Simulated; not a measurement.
# Which phonons couple to the electrons of MoP₂

MoP₂ in the orthorhombic space group Cmc2₁, a = 3.124 Å, b = 11.144 Å and c = 4.951 Å. Computed with PBEsol: phonons by linear response on 4 × 4 × 3 wavevectors and couplings interpolated to a 20 × 20 × 12 mesh, at the computed lattice constants.

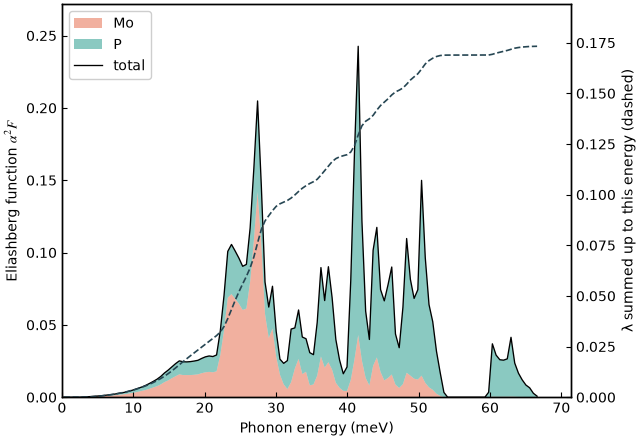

α²F counts the phonons at each energy, weighted by how strongly they scatter electrons at the Fermi level; λ is twice the integral of α²F(ω)/ω. The dashed line ends at λ = 0.17. Phonons under 28.4 meV supply half of it. P accounts for 54 % of λ. The logarithmic mean of the phonon energies, weighted by the coupling, is 29.3 meV. Halving the mesh of the coupling within this run changes λ by 6 %, so it is settled no better than that.

Run time: 7.8 min on 1 × NVIDIA GB200 (shared by up to 2 runs) with 16 threads of Arm Neoverse V2, shared host (DFPT phonons and electron-phonon coupling, PBEsol, MoP2, 6 atoms, k-mesh 12×12×9, cutoff 420 eV, q-mesh 4×4×3, dense mesh 20×20×12).
